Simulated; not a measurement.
## AlCo (Pm-3m): optical mode 1 T1u, singlet against strain, fitted and tested on a withheld row

System: AlCo (Pm-3m), 1 Al and 1 Co in the cell. From the study “AlCo (Pm-3m) under biaxial strain in the (001) plane”.

Method: DFT PBEsol, scalar-relativistic, plane waves, PAW; PAW set soft_1. Settings shared by all rows: cutoff 420 eV. These are harmonic frequencies at zero temperature: anharmonic shifts, linewidths and thermal expansion are left out. The runs are without spin polarisation, although Co often carries a moment. The PAW files were made for PBE; the program adapts parts of them to the functional of the run, but their partial waves stay those of PBE, an approximation that was not tested in this session. Only the zone centre was solved, so an instability at another wavevector cannot show here.

Optical modes are counted from below at rest and tracked from member to member by their patterns, and modes that stay within 0.3 cm⁻¹ of each other stand once; labels, where given, are those at rest; the edges not held and the atoms are relaxed in each cell; all runs use 16×16×16 k points and Methfessel-Paxton smearing of 0.2 eV.

The table, with one value held back:

| strain (%) | optical mode 1 T1u, singlet (cm⁻¹) |
| --- | --- |
| -4 | 364.02 |
| -3 | 358.69 |
| -2 | 352.94 |
| -1 | 346.76 |
| 0 | 339.92 |
| 1 | 332.26 |
| 2 | 324.36 |
| 3 | ? |
| 4 | 308.62 |

Q: Fit the rows given and predict the optical mode 1 T1u, singlet at strain = 3 %.

**Law.** A mode that keeps its pattern shifts smoothly with strain, linearly at first; a cubic holds the slope and its change. In symbols, ω = c0 + c1 x + c2 x² + c3 x³, x in %, with optical mode 1 T1u, singlet in cm⁻¹.

**Fit.** Least squares on 8 rows gives c0 = 339.679, c1 = -7.1992, c2 = -0.21543 and c3 = 0.017625.

| strain (%) | computed | fit | computed − fit |
| --- | --- | --- | --- |
| -4 | 364.02 | 363.901 | 0.119 |
| -3 | 358.69 | 358.862 | -0.172 |
| -2 | 352.94 | 353.075 | -0.135 |
| -1 | 346.76 | 346.645 | 0.115 |
| 0 | 339.92 | 339.679 | 0.241 |
| 1 | 332.26 | 332.282 | -0.022 |
| 2 | 324.36 | 324.560 | -0.200 |
| 4 | 308.62 | 308.563 | 0.057 |

At zero strain the mode shifts by -7.2 cm⁻¹, or -2.12 %, for each percent of strain.

**Prediction.** At strain = 3 % the law predicts 316.618 cm⁻¹. The computed value is 316.46 cm⁻¹, 0.158 below the prediction (0.1 % of it). The row lies between fitted rows, so this is an interpolation. The miss is about equal to the rms residual of the fit, 0.149.

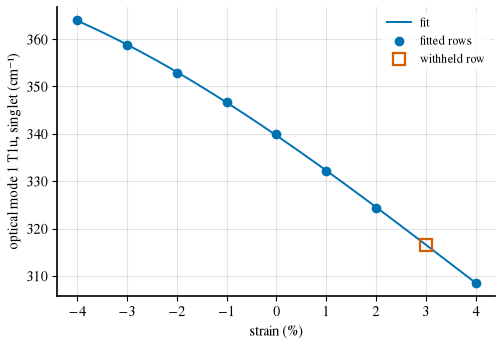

The rows, the fitted law and the withheld row.

Wall times in the study that this comes from, which may hold more runs than are used here (PBEsol, AlCo, 2 atoms, cutoff 420 eV), all on 4 threads of Arm Neoverse V2, shared host:

| run | k-mesh | runs | wall time |
| --- | --- | --- | --- |
| cell relaxation | 14×14×14 | 1 | 2.4 s |
| cell relaxation | 16×16×16 | 9 | 2.7 to 11 s each |
| DFPT phonons | 16×16×16 | 9 | 7.2 to 21 s each |

[Hosts, paths, dates, database ids (printed as entryN), source tags and the programs' standing remarks are cut or masked in the printed files.]
